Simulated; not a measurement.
## TaH$_{4}$ClO$_{4}$: molecular dynamics (part 1 of 2)

The run: molecular dynamics of TaH$_{4}$ClO$_{4}$, SMILES [OH][Ta]([OH])([OH])([OH])[Cl]. Method and program: RKS revPBE/def2-SVP.

The geometry comes from this level: PBE0-D4/def2-TZVP. Figures and captions count atoms from 1; the log counts them from 0 in places.

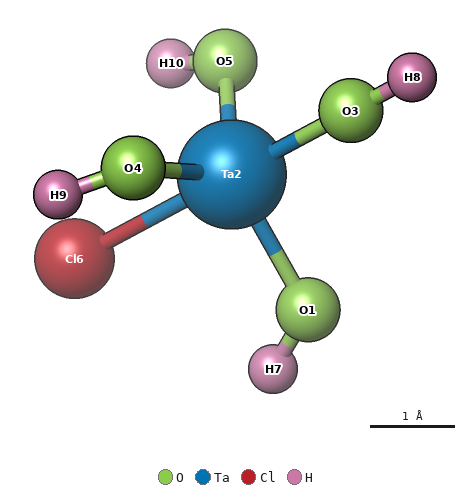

*The starting structure (ball-and-stick view, seen at a tilt; atoms are numbered from 1 in the order of the input). Sticks mark near contacts.*

### Summary

```csv
quantity,value
outcome,finished
mean temperature over the second half,275 K
trajectory,"50 steps, 50 fs"
ensemble,nvt_nose_hoover
temperature in the input,500 K
time step,1 fs
potential energy (last step),−22321.1542 eV
SCF solution under orbital rotations (last step),stable
largest force (length of the vector) (last step),5.473 eV/Å
dipole moment (last step),1.05 D
hardware,"4 threads of Arm Neoverse V2, 23 GiB of memory available, shared host"
wall time,89 s (CPU time 5.6 min)
peak memory,0.18 GiB
```

### Notes

So short a trajectory is not equilibrated. The mean temperature stays far from the 500 K of the thermostat over the second half: the run isn't equilibrated.

### Input file
```yaml
crystal:
  periodic: [false, false, false]
  atoms:
    - {symbol: O, position_ang: [-1.154350, -0.988830, -1.128541]}
    - {symbol: Ta, position_ang: [0.084268, -0.102745, 0.009033]}
    - {symbol: O, position_ang: [1.232239, -1.557280, 0.135660]}
    - {symbol: O, position_ang: [-0.259096, -0.020835, 1.876876]}
    - {symbol: O, position_ang: [1.390606, 1.050192, -0.751384]}
    - {symbol: Cl, position_ang: [-1.427757, 1.817039, -0.158877]}
    - {symbol: H, position_ang: [-1.946148, -0.548734, -1.446359]}
    - {symbol: H, position_ang: [1.825777, -2.300263, 0.198770]}
    - {symbol: H, position_ang: [-0.845171, 0.641768, 2.249851]}
    - {symbol: H, position_ang: [1.182730, 1.958589, -0.982132]}
basis:
  gaussian: {orbitals: def2-SVP}
hamiltonian: {xc: {name: revPBE}}
md: {timestep: 1 fs, n_steps: 50, ensemble: nvt_nose_hoover, temperature: 500, initial_velocities: maxwell_boltzmann, seed: 78}
```

Command:
```bash
dft run in.yaml --threads 4 --pin off --events-out ev --progress --plain --max-ram 11315MiB
```

### What the program printed
```
Functional definition: revPBE
  name "revPBE"
  cite "Zhang & Yang, Phys. Rev. Lett. 80, 890 (1998) doi:10.1103/PhysRevLett.80.890"
  cite "Perdew, Burke & Ernzerhof, Phys. Rev. Lett. 77, 3865 (1996) doi:10.1103/PhysRevLett.77.3865"
  parameter kappa = 1.245
  parameter beta = 0.06672455060314922
  exchange = pbe_x(kappa = kappa, mu = beta*pi^2/3)
  correlation = pbe_c(beta = beta)
1303 factors; their error is unknown
mean field evaluation 1: about -22300.3134 eV, gradient 1.1e2 eV
mean field evaluation 2: about -22111.0644 eV, gradient 3.1e2 eV
mean field evaluation 4: about -22319.9156 eV, gradient 2.9e1 eV
mean field evaluation 8: about -22321.5897 eV, gradient 2.9e-1 eV
mean field evaluation 16: about -22321.5372 eV, gradient 1.9e-3 eV
mean field -22321.53722333 eV, -820.3013628760 hartree, gradient 1.5e-5 eV, S^2 0.000000; 0 other end points of the search recorded, 0 dependent functions left out
the calculation of the forces begins
reference -22321.53730357 eV, -820.3013658247 hartree; 33, 33 occupied and 93, 93 virtual orbitals, 1303 factors
md step     0: t =     0.00 fs  T =   500.0 K  F+E_penalty+E_count = -22321.53722333 eV  E_kin = 0.517040 eV  conserved = -22321.02018333 eV  (29 SCF iters)
these checks for a lower state are left out or cut short: starts, cluster_reference, orbital_swaps, neighbouring_geometries, increment
1303 factors; their error is unknown
mean field -22321.48057265 eV, -820.2992810020 hartree, gradient 1.9e-5 eV, S^2 0.000000; 0 other end points of the search recorded, 0 dependent functions left out
the calculation of the forces begins
reference -22321.48065281 eV, -820.2992839479 hartree; 33, 33 occupied and 93, 93 virtual orbitals, 1303 factors
md step     1: t =     1.00 fs  T =   458.5 K  F+E_penalty+E_count = -22321.48057265 eV  E_kin = 0.474174 eV  conserved = -22321.00639992 eV  (31 SCF iters)
[... from here on the SCF iterations and repeated set-up lines of each step are left out, up to the last step ...]
md step     2: t =     2.00 fs  T =   342.3 K  F+E_penalty+E_count = -22321.34699002 eV  E_kin = 0.353941 eV  conserved = -22320.99305842 eV  (30 SCF iters)
md step     3: t =     3.00 fs  T =   331.2 K  F+E_penalty+E_count = -22321.33587831 eV  E_kin = 0.342499 eV  conserved = -22320.99341703 eV  (31 SCF iters)
md step     4: t =     4.00 fs  T =   431.8 K  F+E_penalty+E_count = -22321.44907336 eV  E_kin = 0.446542 eV  conserved = -22321.00262519 eV  (30 SCF iters)
md step     5: t =     5.00 fs  T =   505.4 K  F+E_penalty+E_count = -22321.53903551 eV  E_kin = 0.522580 eV  conserved = -22321.01663307 eV  (30 SCF iters)
md step     6: t =     6.00 fs  T =   406.0 K  F+E_penalty+E_count = -22321.42707036 eV  E_kin = 0.419869 eV  conserved = -22321.00746227 eV  (31 SCF iters)
md step     7: t =     7.00 fs  T =   298.1 K  F+E_penalty+E_count = -22321.29034735 eV  E_kin = 0.308285 eV  conserved = -22320.98240018 eV  (32 SCF iters)
md step     8: t =     8.00 fs  T =   401.8 K  F+E_penalty+E_count = -22321.42553220 eV  E_kin = 0.415500 eV  conserved = -22321.01047520 eV  (31 SCF iters)
md step     9: t =     9.00 fs  T =   458.7 K  F+E_penalty+E_count = -22321.49104896 eV  E_kin = 0.474291 eV  conserved = -22321.01734645 eV  (30 SCF iters)
md step    10: t =    10.00 fs  T =   334.2 K  F+E_penalty+E_count = -22321.34444223 eV  E_kin = 0.345574 eV  conserved = -22320.99960163 eV  (31 SCF iters)
md step    11: t =    11.00 fs  T =   218.9 K  F+E_penalty+E_count = -22321.21681613 eV  E_kin = 0.226375 eV  conserved = -22320.99129269 eV  (31 SCF iters)
md step    12: t =    12.00 fs  T =   238.3 K  F+E_penalty+E_count = -22321.24098762 eV  E_kin = 0.246428 eV  conserved = -22320.99553594 eV  (31 SCF iters)
md step    13: t =    13.00 fs  T =   334.1 K  F+E_penalty+E_count = -22321.35224073 eV  E_kin = 0.345509 eV  conserved = -22321.00789497 eV  (30 SCF iters)
md step    14: t =    14.00 fs  T =   335.0 K  F+E_penalty+E_count = -22321.36277387 eV  E_kin = 0.346382 eV  conserved = -22321.01779678 eV  (32 SCF iters)
md step    15: t =    15.00 fs  T =   181.8 K  F+E_penalty+E_count = -22321.18014674 eV  E_kin = 0.187986 eV  conserved = -22320.99377138 eV  (32 SCF iters)
md step    16: t =    16.00 fs  T =   154.3 K  F+E_penalty+E_count = -22321.14621419 eV  E_kin = 0.159530 eV  conserved = -22320.98844992 eV  (31 SCF iters)
md step    17: t =    17.00 fs  T =   294.4 K  F+E_penalty+E_count = -22321.32056196 eV  E_kin = 0.304432 eV  conserved = -22321.01813605 eV  (30 SCF iters)
md step    18: t =    18.00 fs  T =   290.3 K  F+E_penalty+E_count = -22321.30897347 eV  E_kin = 0.300211 eV  conserved = -22321.01110739 eV  (32 SCF iters)
md step    19: t =    19.00 fs  T =   161.6 K  F+E_penalty+E_count = -22321.15863567 eV  E_kin = 0.167090 eV  conserved = -22320.99417184 eV  (31 SCF iters)
md step    20: t =    20.00 fs  T =   115.5 K  F+E_penalty+E_count = -22321.10782228 eV  E_kin = 0.119433 eV  conserved = -22320.99120644 eV  (31 SCF iters)
md step    21: t =    21.00 fs  T =   207.2 K  F+E_penalty+E_count = -22321.21038712 eV  E_kin = 0.214266 eV  conserved = -22320.99918983 eV  (31 SCF iters)
md step    22: t =    22.00 fs  T =   318.2 K  F+E_penalty+E_count = -22321.33914905 eV  E_kin = 0.329025 eV  conserved = -22321.01363222 eV  (31 SCF iters)
md step    23: t =    23.00 fs  T =   274.2 K  F+E_penalty+E_count = -22321.29292850 eV  E_kin = 0.283574 eV  conserved = -22321.01338290 eV  (32 SCF iters)
md step    24: t =    24.00 fs  T =   152.3 K  F+E_penalty+E_count = -22321.13592123 eV  E_kin = 0.157487 eV  conserved = -22320.98285662 eV  (31 SCF iters)
md step    25: t =    25.00 fs  T =   245.2 K  F+E_penalty+E_count = -22321.25054512 eV  E_kin = 0.253513 eV  conserved = -22321.00185280 eV  (31 SCF iters)
md step    26: t =    26.00 fs  T =   383.2 K  F+E_penalty+E_count = -22321.41092547 eV  E_kin = 0.396210 eV  conserved = -22321.02019759 eV  (31 SCF iters)
md step    27: t =    27.00 fs  T =   322.4 K  F+E_penalty+E_count = -22321.33143364 eV  E_kin = 0.333413 eV  conserved = -22321.00426749 eV  (30 SCF iters)
md step    28: t =    28.00 fs  T =   210.7 K  F+E_penalty+E_count = -22321.20215698 eV  E_kin = 0.217887 eV  conserved = -22320.99111416 eV  (32 SCF iters)
md step    29: t =    29.00 fs  T =   226.4 K  F+E_penalty+E_count = -22321.21999486 eV  E_kin = 0.234160 eV  conserved = -22320.99319739 eV  (31 SCF iters)
md step    30: t =    30.00 fs  T =   350.0 K  F+E_penalty+E_count = -22321.35882127 eV  E_kin = 0.361972 eV  conserved = -22321.00492841 eV  (30 SCF iters)
md step    31: t =    31.00 fs  T =   412.0 K  F+E_penalty+E_count = -22321.43525744 eV  E_kin = 0.426007 eV  conserved = -22321.01830271 eV  (30 SCF iters)
md step    32: t =    32.00 fs  T =   288.6 K  F+E_penalty+E_count = -22321.29037518 eV  E_kin = 0.298415 eV  conserved = -22321.00192572 eV  (31 SCF iters)
md step    33: t =    33.00 fs  T =   212.3 K  F+E_penalty+E_count = -22321.19097343 eV  E_kin = 0.219497 eV  conserved = -22320.98211670 eV  (31 SCF iters)
md step    34: t =    34.00 fs  T =   351.5 K  F+E_penalty+E_count = -22321.36663764 eV  E_kin = 0.363434 eV  conserved = -22321.01463989 eV  (31 SCF iters)
md step    35: t =    35.00 fs  T =   393.3 K  F+E_penalty+E_count = -22321.41012630 eV  E_kin = 0.406677 eV  conserved = -22321.01596199 eV  (30 SCF iters)
md step    36: t =    36.00 fs  T =   255.5 K  F+E_penalty+E_count = -22321.24783629 eV  E_kin = 0.264227 eV  conserved = -22320.99708002 eV  (30 SCF iters)
md step    37: t =    37.00 fs  T =   156.6 K  F+E_penalty+E_count = -22321.13712869 eV  E_kin = 0.161908 eV  conserved = -22320.98932013 eV  (32 SCF iters)
md step    38: t =    38.00 fs  T =   212.6 K  F+E_penalty+E_count = -22321.20134780 eV  E_kin = 0.219872 eV  conserved = -22320.99616922 eV  (31 SCF iters)
md step    39: t =    39.00 fs  T =   329.7 K  F+E_penalty+E_count = -22321.33634893 eV  E_kin = 0.340918 eV  conserved = -22321.01102919 eV  (32 SCF iters)
md step    40: t =    40.00 fs  T =   311.7 K  F+E_penalty+E_count = -22321.32274048 eV  E_kin = 0.322338 eV  conserved = -22321.01709819 eV  (30 SCF iters)
md step    41: t =    41.00 fs  T =   156.8 K  F+E_penalty+E_count = -22321.13122612 eV  E_kin = 0.162162 eV  conserved = -22320.98658238 eV  (30 SCF iters)
md step    42: t =    42.00 fs  T =   183.5 K  F+E_penalty+E_count = -22321.16478927 eV  E_kin = 0.189752 eV  conserved = -22320.99318014 eV  (30 SCF iters)
md step    43: t =    43.00 fs  T =   336.2 K  F+E_penalty+E_count = -22321.34751241 eV  E_kin = 0.347636 eV  conserved = -22321.01900837 eV  (31 SCF iters)
md step    44: t =    44.00 fs  T =   311.3 K  F+E_penalty+E_count = -22321.30994034 eV  E_kin = 0.321939 eV  conserved = -22321.00839331 eV  (31 SCF iters)
md step    45: t =    45.00 fs  T =   181.7 K  F+E_penalty+E_count = -22321.15847166 eV  E_kin = 0.187863 eV  conserved = -22320.99198321 eV  (31 SCF iters)
md step    46: t =    46.00 fs  T =   157.1 K  F+E_penalty+E_count = -22321.13031917 eV  E_kin = 0.162486 eV  conserved = -22320.98990650 eV  (32 SCF iters)
md step    47: t =    47.00 fs  T =   275.6 K  F+E_penalty+E_count = -22321.26279992 eV  E_kin = 0.285032 eV  conserved = -22321.00076969 eV  (32 SCF iters)
md step    48: t =    48.00 fs  T =   383.6 K  F+E_penalty+E_count = -22321.38840898 eV  E_kin = 0.396663 eV  conserved = -22321.01619545 eV  (31 SCF iters)
md step    49: t =    49.00 fs  T =   307.6 K  F+E_penalty+E_count = -22321.30122342 eV  E_kin = 0.318054 eV  conserved = -22321.00916055 eV  (32 SCF iters)
these checks for a lower state are left out or cut short: starts, cluster_reference, orbital_swaps, neighbouring_geometries, increment
1303 factors; their error is unknown
mean field -22321.15413640 eV, -820.2872846911 hartree, gradient 2.2e-5 eV, S^2 0.000000; 0 other end points of the search recorded, 0 dependent functions left out
the calculation of the forces begins
reference -22321.15421816 eV, -820.2872876955 hartree; 33, 33 occupied and 93, 93 virtual orbitals, 1303 factors
1303 factors; their error is unknown
mean field evaluation 416: about -22299.0558 eV, gradient 1.1e2 eV
mean field -22321.15413640 eV, -820.2872846911 hartree, gradient 2.2e-5 eV, S^2 0.000000; 1 other end points of the search recorded, 0 dependent functions left out
the calculation of the forces begins
reference -22321.15421816 eV, -820.2872876955 hartree; 33, 33 occupied and 93, 93 virtual orbitals, 1303 factors
md step    50: t =    50.00 fs  T =   193.8 K  F+E_penalty+E_count = -22321.15413640 eV  E_kin = 0.200414 eV  conserved = -22320.98085501 eV  (32 SCF iters)
```
